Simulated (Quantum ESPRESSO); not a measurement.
# Magnetic state of HoIn3 from several starts

Does HoIn3 prefer parallel or opposed moments?

Calculated with Quantum ESPRESSO 7.5; PBE with U = 4.8 eV on Ho f (atomic projectors); plane waves with SSSP 1.3 efficiency PBE potentials, no spin-orbit coupling.

### Step 1. The starting structure

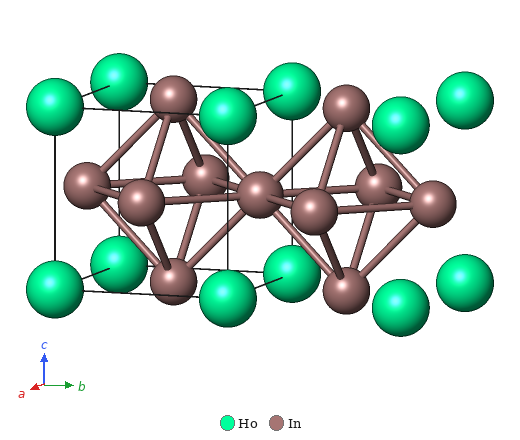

The starting structure, seen slightly off an axis (holmium green, indium brown). 1×2×1 cells are drawn. Some periodic images of atoms are drawn too.

The cell comes from the Crystallography Open Database.

### Step 2. Start 1: ferro +

The signs are those of the starting moments on the seeded atoms, the atoms that are given a moment.

The input, pw.in:

```
&CONTROL
  calculation = 'scf'
  prefix = 'pwscf'
  outdir = './tmp'
  pseudo_dir = './pseudo'
  disk_io = 'nowf'
/
&SYSTEM
  ibrav = 0
  celldm(1) = 8
  nat = 4
  ntyp = 2
  ecutwfc = 50
  ecutrho = 400
  nbnd = 41
  occupations = 'smearing'
  smearing = 'fd'
  degauss = 0.00999582
  nspin = 2
  starting_magnetization(1) = 0.1905
  starting_magnetization(2) = 0
/
&ELECTRONS
  conv_thr = 8d-09
  electron_maxstep = 150
  mixing_beta = 0.3
  diagonalization = 'paro'
/
ATOMIC_SPECIES
Ho    164.9303 Ho.paw.z_21.atompaw.wentzcovitch.v1.2.upf
In    114.8180 In.pbe-dn-rrkjus_psl.0.2.2.UPF
CELL_PARAMETERS alat
   1.0802619391423    0.0000000000000    0.0000000000000
   0.0000000000000    1.0802619391423    0.0000000000000
   0.0000000000000    0.0000000000000    1.0802619391423
ATOMIC_POSITIONS crystal
Ho      0.0000000000    0.0000000000    0.0000000000
In      0.0000000000    0.5000000000    0.5000000000
In      0.5000000000    0.0000000000    0.5000000000
In      0.5000000000    0.5000000000    0.0000000000
K_POINTS automatic
6 6 6 0 0 0
HUBBARD {atomic}
U Ho-4f 4.8000
```

On the command line:

```bash
$ OMP_NUM_THREADS=1 mpirun -n 4 pw.x -nk 4 -in pw.in > pw.out
```

The log of the run:

```text
Program PWSCF v.7.5 starts

     file Ho.paw.z_21.atompaw.wentzcovitch.v1.2.upf: wavefunction(s)  6S 0P 5D 0D 4F 0F renormalized
     file In.pbe-dn-rrkjus_psl.0.2.2.UPF: wavefunction(s)  5S renormalized
     Message from routine setup:
     using ibrav=0 with symmetry is DISCOURAGED, use correct ibrav instead

     K-points division:     npool     =       4
     Subspace diagonalization in iterative solution of the eigenvalue problem:

     G-vector sticks info
     --------------------
     sticks:   dense  smooth     PW     G-vecs:    dense   smooth      PW
     Sum        2377    1201    349                87271    31031    4945

     Using Slab Decomposition

     bravais-lattice index     =            0
     lattice parameter (alat)  =       8.0000  a.u.
     unit-cell volume          =     645.4419 (a.u.)^3
     number of atoms/cell      =            4
     number of atomic types    =            2
     number of electrons       =        60.00
     number of Kohn-Sham states=           41
     kinetic-energy cutoff     =      50.0000  Ry
     charge density cutoff     =     400.0000  Ry
     scf convergence threshold =      8.0E-09
     mixing beta               =       0.3000
     number of iterations used =            8  plain     mixing
     Exchange-correlation= PBE
                           (   1   4   3   4   0   0   0)
     Hubbard projectors: atomic
     Hubbard parameters of DFT+U (Dudarev formulation) in eV:
     U(Ho-4f) =  4.8000

     Internal variables: lda_plus_u =T, lda_plus_u_kind = 0

     Internal variables: orbital_resolved =F, hub_pot_fix =F, apply_U = F

     celldm(1)=   8.000000  celldm(2)=   0.000000  celldm(3)=   0.000000
     celldm(4)=   0.000000  celldm(5)=   0.000000  celldm(6)=   0.000000

     crystal axes: (cart. coord. in units of alat)
               a(1) = (   1.080262   0.000000   0.000000 )
               a(2) = (   0.000000   1.080262   0.000000 )
               a(3) = (   0.000000   0.000000   1.080262 )

     reciprocal axes: (cart. coord. in units 2 pi/alat)
               b(1) = (  0.925701  0.000000  0.000000 )
               b(2) = (  0.000000  0.925701  0.000000 )
               b(3) = (  0.000000  0.000000  0.925701 )

     PseudoPot. # 1 for Ho read from file:
     Ho.paw.z_21.atompaw.wentzcovitch.v1.2.upf
     Pseudo is Projector augmented-wave + core cor, Zval = 21.0
     Generated using ATOMPAW code
     Shape of augmentation charge: BESSEL
     Using radial grid of 1114 points,  8 beta functions with:
                l(1) =   0
                l(2) =   0
                l(3) =   1
                l(4) =   1
                l(5) =   2
                l(6) =   2
                l(7) =   3
                l(8) =   3
     Q(r) pseudized with 0 coefficients

     PseudoPot. # 2 for In read from file:
     In.pbe-dn-rrkjus_psl.0.2.2.UPF
     Pseudo is Ultrasoft + core correction, Zval = 13.0
     Generated using "atomic" code by A. Dal Corso  v.5.0.99 svn rev. 10869
     Using radial grid of 1241 points,  6 beta functions with:
                l(1) =   0
                l(2) =   0
                l(3) =   1
                l(4) =   1
                l(5) =   2
                l(6) =   2
     Q(r) pseudized with 0 coefficients

     atomic species   valence    mass     pseudopotential
     Ho               21.00   164.93030     Ho( 1.00)
     In               13.00   114.81800     In( 1.00)

     Starting magnetic structure
     atomic species   magnetization
     Ho              0.191
     In              0.000

     48 Sym. Ops., with inversion, found

   Cartesian axes

     site n.     atom                  positions (alat units)
         1        Ho     tau(   1) = (   0.0000000   0.0000000   0.0000000  )
         2        In     tau(   2) = (   0.0000000   0.5401310   0.5401310  )
         3        In     tau(   3) = (   0.5401310   0.0000000   0.5401310  )
         4        In     tau(   4) = (   0.5401310   0.5401310   0.0000000  )

     number of k points=    20  Fermi-Dirac smearing, width (Ry)=  0.0100
                       cart. coord. in units 2pi/alat
        k(    1) = (   0.0000000   0.0000000   0.0000000), wk =   0.0046296
        k(    2) = (   0.0000000   0.0000000   0.1542836), wk =   0.0277778
        k(    3) = (   0.0000000   0.0000000   0.3085671), wk =   0.0277778
        k(    4) = (   0.0000000   0.0000000  -0.4628507), wk =   0.0138889
        k(    5) = (   0.0000000   0.1542836   0.1542836), wk =   0.0555556
        [... 15 further k-points ...]

     Dense  grid:    87271 G-vectors     FFT dimensions: (  60,  60,  60)

     Smooth grid:    31031 G-vectors     FFT dimensions: (  40,  40,  40)

     Generating pointlists ...
     new r_m :   0.3151 (alat units)  2.5207 (a.u.) for type    1
     new r_m :   0.3151 (alat units)  2.5207 (a.u.) for type    2

     Initial potential from superposition of free atoms

     starting charge      59.9846, renormalised to      60.0000

     STARTING HUBBARD OCCUPATIONS:

     =================== HUBBARD OCCUPATIONS ===================
     ------------------------ ATOM    1 ------------------------
     Tr[ns(  1)] (up, down, total) =   7.00000  3.00000 10.00000
     Atomic magnetic moment for atom   1 =   4.00000
     [... lines left out ...]
     Number of occupied Hubbard levels =   10.0000

     Atomic wfc used for Hubbard projectors are NOT orthogonalized

     Starting wfcs are   59 randomized atomic wfcs
     Checking if some PAW data can be deallocated...

     Self-consistent Calculation

     iteration #  1     ecut=    50.00 Ry     beta= 0.30
     ParO style diagonalization
     ethr =  1.00E-02,  avg # of iterations =  6.8

     =================== HUBBARD OCCUPATIONS ===================
     ------------------------ ATOM    1 ------------------------
     Tr[ns(  1)] (up, down, total) =   7.01325  6.96905 13.98230
     Atomic magnetic moment for atom   1 =   0.04419
     [... lines left out ...]
     Number of occupied Hubbard levels =   13.9823

     total energy              =   -1258.60377158 Ry
     estimated scf accuracy    <       8.84219017 Ry

     total magnetization       =     0.33 Bohr mag/cell
     absolute magnetization    =     0.35 Bohr mag/cell

     iteration #  2     ecut=    50.00 Ry     beta= 0.30
     ParO style diagonalization
     ethr =  1.00E-02,  avg # of iterations = 12.6

     total energy              =   -1261.30669499 Ry
     estimated scf accuracy    <      98.36098550 Ry

     total magnetization       =     0.41 Bohr mag/cell
     absolute magnetization    =     0.42 Bohr mag/cell

     iteration #  3     ecut=    50.00 Ry     beta= 0.30
     ParO style diagonalization
     ethr =  1.00E-02,  avg # of iterations =  8.8

     total energy              =   -1263.68355217 Ry
     estimated scf accuracy    <       4.95873285 Ry

     total magnetization       =     5.26 Bohr mag/cell
     absolute magnetization    =     5.43 Bohr mag/cell

     [... further iterations left out ...]

     iteration # 32     ecut=    50.00 Ry     beta= 0.30
     ParO style diagonalization
     ethr =  1.25E-08,  avg # of iterations =  6.2

     total energy              =   -1264.21625326 Ry
     estimated scf accuracy    <       0.00000730 Ry

     total magnetization       =     4.01 Bohr mag/cell
     absolute magnetization    =     4.08 Bohr mag/cell

     iteration # 33     ecut=    50.00 Ry     beta= 0.30
     ParO style diagonalization
     ethr =  1.22E-08,  avg # of iterations =  6.6

     total energy              =   -1264.21624694 Ry
     estimated scf accuracy    <       0.00002706 Ry

     total magnetization       =     4.02 Bohr mag/cell
     absolute magnetization    =     4.08 Bohr mag/cell

     iteration # 34     ecut=    50.00 Ry     beta= 0.30
     ParO style diagonalization
     ethr =  1.22E-08,  avg # of iterations =  6.8

     total energy              =   -1264.21625279 Ry
     estimated scf accuracy    <       0.00004299 Ry

     total magnetization       =     4.01 Bohr mag/cell
     absolute magnetization    =     4.07 Bohr mag/cell

     iteration # 35     ecut=    50.00 Ry     beta= 0.30
     ParO style diagonalization
     ethr =  1.22E-08,  avg # of iterations =  5.5

     Magnetic moment per site  (integrated on atomic sphere of radius R)
     atom   1 (R=0.315)  charge= 19.1193  magn=  4.0049
     atom   2 (R=0.315)  charge= 11.8158  magn= -0.0061
     atom   3 (R=0.315)  charge= 11.8158  magn= -0.0061
     atom   4 (R=0.315)  charge= 11.8158  magn= -0.0061

     End of self-consistent calculation

     =================== HUBBARD OCCUPATIONS ===================
     ------------------------ ATOM    1 ------------------------
     Tr[ns(  1)] (up, down, total) =   7.01467  3.08300 10.09767
     Atomic magnetic moment for atom   1 =   3.93168
     [... lines left out ...]
     Number of occupied Hubbard levels =   10.0977

     [... lines left out ...]
     the Fermi energy is    12.9460 ev

!    total energy              =   -1264.21625737 Ry
     estimated scf accuracy    <          5.1E-09 Ry
     smearing contrib. (-TS)   =      -0.00944833 Ry
     internal energy E=F+TS    =   -1264.20680904 Ry

     The total energy is F=E-TS. E is the sum of the following terms:
     one-electron contribution =    -317.83889732 Ry
     hartree contribution      =     202.37952817 Ry
     xc contribution           =    -173.57603870 Ry
     ewald contribution        =    -489.99749028 Ry
     Hubbard energy            =       0.01120411 Ry
     one-center paw contrib.   =    -485.18511501 Ry

     total magnetization       =     4.02 Bohr mag/cell
     absolute magnetization    =     4.08 Bohr mag/cell

     convergence has been achieved in  35 iterations

=------------------------------------------------------------------------------=
   JOB DONE.
=------------------------------------------------------------------------------=
```

Wall time 4.3 min (4 MPI ranks of Arm Neoverse V1, shared host); peak memory 1.3 GiB.

Spin moment in the atom's sphere by atom:

```csv
atom,spin moment in the atom's sphere (μB)
Ho1,4.00
In2,-0.01
In3,-0.01
In4,-0.01
```

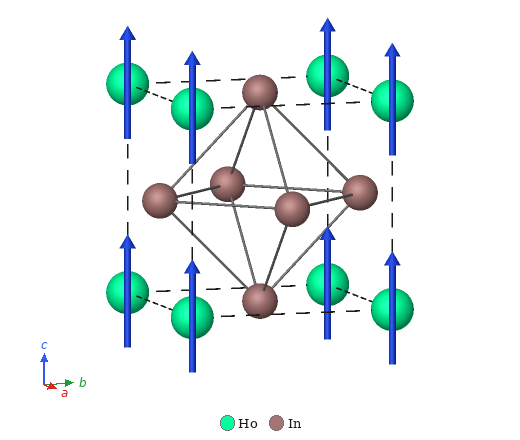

Spin moment in the atom's sphere as arrows, the longest 4.00 μB. Up and down stand for the sign. Arrows give size and sign along the axis of quantisation, drawn up and down the page. Some periodic images of atoms are drawn too.

Numbers from this step:

- smearing term TS: 0.1286 eV
- magnetization: 4.015 μB
- absolute magnetization: 4.076 μB
- final state: ferromagnetic

(Part 1 of 2 ends here.)

[Logs and program files are shortened in this print: banners, set-up blocks, solver, clock and traceback lines can be left out without a mark of their own.]

[Logs are printed without paths, hosts, clocks, repeated set-up lines and the standing remarks that a program may print on its own settings, such as how far it seeks lower states.]

[Hosts, paths, dates, database ids (printed as entryN), source tags and the programs' standing remarks are cut or masked in the printed files.]

[Where a cell is said to come from a database of computed structures, the database is the Materials Project.]
